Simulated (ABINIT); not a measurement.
# Quasiparticle gap of NaFeN (P6_3mc) in ABINIT

Wanted: ground state, empty states, screening and self-energy for NaFeN (P6_3mc).

Calculated with ABINIT 10.8.3; PBE and many-body steps on it, plane waves.

### 1. Starting point

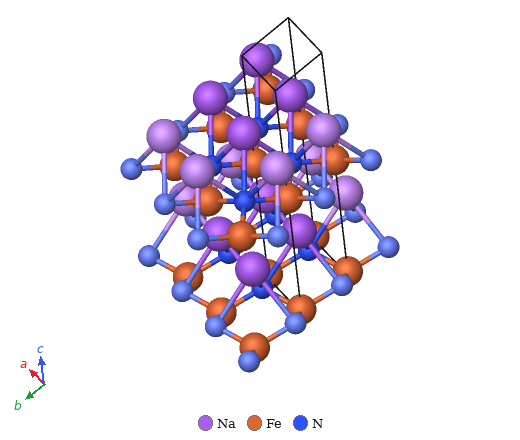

The cell as given, from a free direction (sodium purple, iron orange, nitrogen blue). 2×2×1 cells are drawn. Some periodic images of atoms are drawn too.

The cell and positions are those that the Materials Project relaxed with its own functionals (PBE, PBE+U or r2SCAN), kept fixed.

### 2. Ground state

This step: ABINIT 10.8.3; DFT, PBE, plane waves, norm-conserving pseudopotentials.

The ground-state density comes first.

Input file run.abi:

```
acell 3*1.0 Angstrom
rprim 
  2.979198686698 0.000000000025 0.000000000000
  -1.489599343371 2.580061745589 0.000000000000
  0.000000000000 0.000000000000 9.677590760000
ntypat 3
znucl 11 26 7
natom 6
typat 1 1 2 2 3 3
xred 
  0.666666666667 0.333333333333 0.760690160000
  0.333333333333 0.666666666667 0.260690160000
  -0.000000000000 -0.000000000000 0.518166370000
  -0.000000000000 -0.000000000000 0.018166370000
  0.333333333333 0.666666666667 0.565783470000
  0.666666666667 0.333333333333 0.065783470000
pp_dirpath "pseudos"
pseudos "Na.upf, Fe.upf, N.upf"
ecut 41
ngkpt 6 6 2
nshiftk 1
shiftk 0 0 0
kptopt 1
chksymbreak 0
nband 37
occopt 1
tolvrs 1e-10
nstep 60
prtwf 0
optforces 0
optstress 0
indata_prefix "in"
outdata_prefix "out"
tmpdata_prefix "tmp"
```

On the command line:

```sh
> OMP_NUM_THREADS=1 mpirun -n 4 abinit run.abi > log
```

Numbers of over 12 decimals in the logs are rounded to 6 here.

The log of the run:

```text
.Version 10.8.3 of ABINIT. v10.8.2 released Aug 2026.

 Symmetries : space group P6_3 m c (#186); Bravais hP (primitive hexag.)
================================================================================
 Values of the parameters that define the memory need of the present run
     intxc =       0    ionmov =       0      iscf =       7    lmnmax =       6
     lnmax =       6     mgfft =     108  mpssoang =       3    mqgrid =    5272
     natom =       6  nloc_mem =       1    nspden =       1   nspinor =       1
    nsppol =       1      nsym =      12    n1xccc =    2501    ntypat =       3
    occopt =       1   xclevel =       2
-    mband =          37        mffmem =           1         mkmem =           4
       mpw =        6312          nfft =      139968          nkpt =          14
================================================================================
  Rough estimation (10% accuracy) of disk space for files :
================================================================================

--------------------------------------------------------------------------------
------------- Echo of variables that govern the present computation ------------
--------------------------------------------------------------------------------
 -outvars: echo values of preprocessed input variables --------
            acell      1.8897261259E+00  1.8897261259E+00  1.8897261259E+00 Bohr

      chksymbreak           0
             ecut      4.10000000E+01 Hartree
-          fftalg         312

              ixc     -101130
              kpt      0.00000000E+00  0.00000000E+00  0.00000000E+00
                       1.66666667E-01  0.00000000E+00  0.00000000E+00
                       3.33333333E-01  0.00000000E+00  0.00000000E+00
                       5.00000000E-01  0.00000000E+00  0.00000000E+00
                       1.66666667E-01  1.66666667E-01  0.00000000E+00
                       3.33333333E-01  1.66666667E-01  0.00000000E+00
                       3.33333333E-01  3.33333333E-01  0.00000000E+00
                       0.00000000E+00  0.00000000E+00  5.00000000E-01
                       1.66666667E-01  0.00000000E+00  5.00000000E-01
                       3.33333333E-01  0.00000000E+00  5.00000000E-01
                       5.00000000E-01  0.00000000E+00  5.00000000E-01
[...]
kptrlatt        6    0    0      0    6    0      0    0    2
          kptrlen      3.37792176E+01
P           mkmem           4
            natom           6
            nband          37
            ngfft          36      36     108
             nkpt          14
            nstep          60
             nsym          12
           ntypat           3
              occ      2.000000  2.000000  2.000000  2.000000  2.000000  2.000000
                       2.000000  2.000000  2.000000  2.000000  2.000000  2.000000
                       2.000000  2.000000  2.000000  2.000000  2.000000  2.000000
                       2.000000  2.000000  2.000000  2.000000  2.000000  2.000000
                       2.000000  2.000000  2.000000  2.000000  2.000000  2.000000
                       0.000000  0.000000  0.000000  0.000000  0.000000  0.000000
                       0.000000
        optforces           0
        optstress           0
            prtwf           0
            rprim      2.9791986867E+00  2.5000000000E-11  0.0000000000E+00
[...]
spgroup         186

           tolvrs      1.00000000E-10

             xred      6.6666666667E-01  3.3333333333E-01  7.6069016000E-01
[...]
znucl       11.00000   26.00000    7.00000

================================================================================

 chkinp: Checking input parameters for consistency.

================================================================================
== DATASET  1 ==================================================================
-   mpi_nproc: 4, omp_nthreads: 1 (-1 if OMP is not activated)

--- !DatasetInfo
iteration_state: {dtset: 1, }
dimensions: {natom: 6, nkpt: 14, mband: 37, nsppol: 1, nspinor: 1, nspden: 1, mpw: 6312, }
cutoff_energies: {ecut:  41.0, pawecutdg:  -1.0, }
electrons: {nelect:   6.00000000E+01, charge:   0.00000000E+00, occopt:   1.00000000E+00, tsmear:   1.00000000E-02, }

 Real(R)+Recip(G) space primitive vectors, cartesian coordinates (Bohr,Bohr^-1):
 R(1)=  5.6298696  0.0000000  0.0000000  G(1)=  0.1776240  0.1025513  0.0000000
 R(2)= -2.8149348  4.8756101  0.0000000  G(2)=  0.0000000  0.2051025  0.0000000
 R(3)=  0.0000000  0.0000000 18.2879961  G(3)=  0.0000000  0.0000000  0.0546807
 Unit cell volume ucvol=  5.0198810E+02 bohr^3
 Angles (23,13,12)=  9.00000000E+01  9.00000000E+01  1.20000000E+02 degrees

 getcut: wavevector=  0.0000  0.0000  0.0000  ngfft=  36  36 108
         ecut(hartree)=     41.000   => boxcut(ratio)=   2.04880

--- Pseudopotential description ------------------------------------------------
- Na Generated using ONCVPSP code by D. R. Hamann
- 11.00000   9.00000  171031                  znucl, zion, pspdat
12 -101130 1 -1 1992                          pspcod,pspxc,lmax,lloc,mmax
     nproj     2     2     0
  pspatm : epsatm=    9.36084378
         --- l  ekb(1:nproj) -->
[...]
pspatm: atomic psp has been read  and splines computed

[...]
12 -101130 2 -1 1426                          pspcod,pspxc,lmax,lloc,mmax
     nproj     2     2     2
  pspatm : epsatm=   15.00261711
         --- l  ekb(1:nproj) -->
[...]
pspatm: atomic psp has been read  and splines computed

- N Generated using ONCVPSP code by D. R. Hamann
-  7.00000   5.00000  171031                  znucl, zion, pspdat
12 -101130 1 -1 1058                          pspcod,pspxc,lmax,lloc,mmax
     nproj     2     2     0
  pspatm : epsatm=    5.20977870
         --- l  ekb(1:nproj) -->
[...]
pspatm: atomic psp has been read  and splines computed

   3.54878875E+03                                ecore*ucvol(ha*bohr**3)
--------------------------------------------------------------------------------

_setup2: Arith. and geom. avg. npw (full set) are    6296.125    6296.100

================================================================================

--- !BeginCycle
iteration_state: {dtset: 1, }
solver: {iscf: 7, nstep: 60, nline: 4, wfoptalg: 0, }
tolerances: {tolvrs: 1.00E-10, }

     iter   Etot(hartree)      deltaE(h)  residm     vres2
 ETOT  1  -361.42239611180    -3.614E+02 2.315E-01 3.873E+03
 ETOT  2  -354.54116925234     6.881E+00 9.208E-02 3.879E+04
 ETOT  3  -362.75008333653    -8.209E+00 2.061E-02 5.593E+02
 ETOT  4  -362.79521661257    -4.513E-02 6.819E-03 4.821E+02
 ETOT  5  -362.76683373193     2.838E-02 3.255E-03 5.648E+02
 ETOT  6  -362.85911676341    -9.228E-02 9.735E-03 2.875E+01
 ETOT  7  -362.86233977891    -3.223E-03 2.691E-03 1.267E+01
 ETOT  8  -362.86440413410    -2.064E-03 4.407E-03 4.845E-01
 ETOT  9  -362.86448076716    -7.663E-05 8.442E-04 4.332E-02
 ETOT 10  -362.86448818373    -7.417E-06 1.036E-03 2.087E-04
 ETOT 11  -362.86448820285    -1.912E-08 1.955E-04 5.612E-05
 ETOT 12  -362.86448821293    -1.008E-08 2.422E-04 2.470E-07
 ETOT 13  -362.86448821296    -2.950E-11 4.507E-05 1.731E-08
 ETOT 14  -362.86448821296    -2.217E-12 5.565E-05 6.443E-10
 ETOT 15  -362.86448821297    -1.285E-11 1.043E-05 5.135E-11

 At SCF step   15       vres2   =  5.14E-11 < tolvrs=  1.00E-10 =>converged.

--- !ResultsGS
iteration_state: {dtset: 1, }
comment   : Summary of ground state results
lattice_vectors:
- [  5.6298696,   0.0000000,   0.0000000, ]
- [ -2.8149348,   4.8756101,   0.0000000, ]
- [  0.0000000,   0.0000000,  18.2879961, ]
lattice_lengths: [   5.62987,    5.62987,   18.28800, ]
lattice_angles: [ 90.000,  90.000, 120.000, ] # degrees, (23, 13, 12)
lattice_volume:   5.0198810E+02
convergence: {deltae: -1.285E-11, res2:  5.135E-11, residm:  1.043E-05, diffor:  0.000E+00, }
etotal    :  -3.62864488E+02
entropy   :   0.00000000E+00
fermie    :   2.49022503E-01
cartesian_stress_tensor: null
pressure_GPa: null
xred      :
- [  6.6667E-01,   3.3333E-01,   7.6069E-01, Na]
- [  3.3333E-01,   6.6667E-01,   2.6069E-01, Na]
- [  1.8504E-17,   1.8504E-17,   5.1817E-01, Fe]
- [  1.8504E-17,   1.8504E-17,   1.8166E-02, Fe]
- [  3.3333E-01,   6.6667E-01,   5.6578E-01,  N]
- [  6.6667E-01,   3.3333E-01,   6.5783E-02,  N]
cartesian_forces: null
force_length_stats: {min: null, max: null, mean: null, }

 Integrated electronic density in atomic spheres:
 ------------------------------------------------
 Atom  Sphere_radius  Integrated_density
[...]
================================================================================

 ----iterations are completed or convergence reached----

 Mean square residual over all n,k,spin=   38.486E-09; max=  10.428E-06
 reduced coordinates (array xred) for    6 atoms
[...]
0.333333333333      0.666666666667      0.260690160000
       0.000000000000      0.000000000000      0.518166370000
       0.000000000000      0.000000000000      0.018166370000
       0.333333333333      0.666666666667      0.565783470000
       0.666666666667      0.333333333333      0.065783470000
 rms dE/dt=  0.0000E+00; max dE/dt=  0.0000E+00; dE/dt below (all hartree)
    1       0.000000000000      0.000000000000      0.000000000000
    2       0.000000000000      0.000000000000      0.000000000000
    3       0.000000000000      0.000000000000      0.000000000000
    4       0.000000000000      0.000000000000      0.000000000000
    5       0.000000000000      0.000000000000      0.000000000000
    6       0.000000000000      0.000000000000      0.000000000000

 cartesian coordinates (angstrom) at end:
    1      1.489599     0.860021     7.361648
    2     -1.467e-11     1.720041     2.522853
    3      0.000000     0.000000     5.014602
    4      0.000000     0.000000     0.175807
    5     -1.467e-11     1.720041     5.475421
    6      1.489599     0.860021     0.636626
 length scales=  1.889726125908  1.889726125908  1.889726125908 bohr
              =  1.000000000000  1.000000000000  1.000000000000 angstroms
 prteigrs : about to open file out_EIG
 Fermi (or HOMO) energy (hartree) =   0.24902   Average Vxc (hartree)=  -0.39571
 Eigenvalues (hartree) for nkpt=  14  k points:
 kpt#   1, nband= 37, wtk=  0.01389, kpt=  0.0000  0.0000  0.0000 (reduced coord)
  -2.94697   -2.94697   -1.70754   -1.70754   -1.70754   -1.70754   -1.68648   -1.68640
  -1.67258   -1.67250   -0.64077   -0.64040   -0.63894   -0.63894   -0.63894   -0.63894
  -0.34203   -0.33971    0.02932    0.04119    0.04119    0.04120    0.04120    0.05201
   0.15242    0.18430    0.22610    0.22610    0.22627    0.22627    0.31625    0.34250
   0.39944    0.39944    0.40010    0.40010    0.40873
 prteigrs : prtvol=0 or 1, do not print more k-points.

--- !EnergyTerms
iteration_state     : {dtset: 1, }
comment             : Components of total free energy in Hartree
kinetic             :  1.84605318149522E+02
hartree             :  1.28298456533830E+02
xc                  : -5.53931163142705E+01
Ewald energy        : -2.01955532748929E+02
psp_core            :  7.06946787530117E+00
local_psp           : -3.80382684163177E+02
non_local_psp       : -4.51063975452479E+01
total_energy        : -3.62864488212971E+02
total_energy_eV     : -9.87404574371337E+03
band_energy         : -4.45721370501733E+01

== END DATASET(S) ==============================================================
================================================================================

 -outvars: echo values of variables after computation  --------
           etotal     -3.6286448821E+02
            nband          37
             nkpt          14
          spgroup         186
 [... the other variables as echoed above ...]

 Calculation completed.
```

It took 38 s on 4 MPI ranks of Arm Neoverse V2, shared host; peak memory 0.41 GiB; 2.5 min of CPU time.

Numbers from this step:

| Quantity | Value |
| --- | --- |
| total energy | -9874.0457 eV |
| gap | 0.3105 eV |
| k of the valence top | 0.1667, 0.1667, 0 |
| k of the conduction bottom | 0.3333, 0.3333, 0.5 |
| least direct gap | 0.6490 eV |

The gap is indirect, with the least direct gap 0.34 eV higher.

(Continued in part 2 of 3.)

[Paths, hosts, dates, memory and timing lines, banners, echoed tables and standing remarks are left out of the program output.]

[Logs are printed without paths, hosts, clocks, repeated set-up lines and the standing remarks that a program may print on its own settings, such as how far it seeks lower states.]

[Runs of the session that timed out or met a known fault of the program may be left out.]

[Hosts, paths, dates, database ids (printed as entryN), source tags and the programs' standing remarks are cut or masked in the printed files.]

[G0W0 gaps are taken among the corrected bands and points alone; a level outside them can change the order at an edge.]

[Where the unnamed code stands beside ABINIT at settings called matched, ABINIT's density can come from a denser mesh and the files from another edition; pairs whose starting gaps differed by over 0.03 eV were left out, so agreement reads better than it is.]
